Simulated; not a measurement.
# Optical absorption of InP by PBEsol, LDA and r²SCAN

InP (space group F4̄3m, No. 216); a = 5.861 Å. The same cell was run with PBEsol, LDA and r²SCAN on 10 × 10 × 10 k-points, for independent particles. The plot shows ε₂.

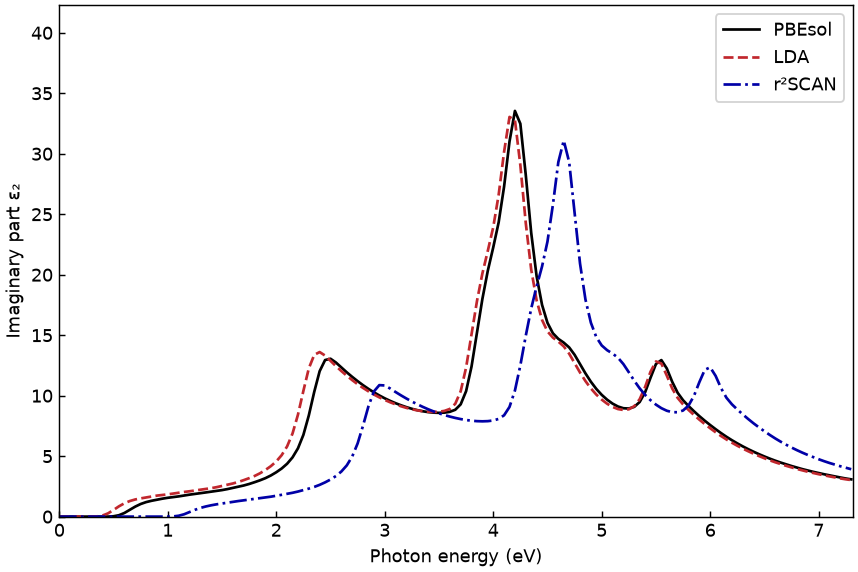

| functional | smallest vertical gap (eV) | ε∞ | one peak of ε₂ (eV) |
| --- | --- | --- | --- |
| PBEsol | 0.62 | 12.00 | 4.2 |
| LDA | 0.48 | 12.71 | 4.2 |
| r²SCAN | 1.16 | 9.62 | 4.7 |

r²SCAN opens the widest vertical gap, 1.16 eV, 0.68 eV more than LDA, and has the lowest ε∞. Moved up by 0.50 eV, the curve of LDA stays within 14 % of the tallest peak from that of r²SCAN. Small bumps can be left over from the k-mesh. Excitons are missing, so measured absorption is stronger near its onset. Local fields are left out. All of these functionals as a rule give too small a gap. Spin–orbit coupling, sizeable for In, isn't included.

Unless a measurement is named, the values are calculated.

What the underlying runs cost (SCF and optical response, InP, 2 atoms, k-mesh 7×7×7, dense mesh 10×10×10), all on 4 threads of Arm Neoverse V2, shared host:

| level | cutoff | wall time |
| --- | --- | --- |
| r2SCAN | 500 eV | 13 s |
| LDA | 420 eV | 6.9 s |
| PBEsol | 420 eV | 6.8 s |
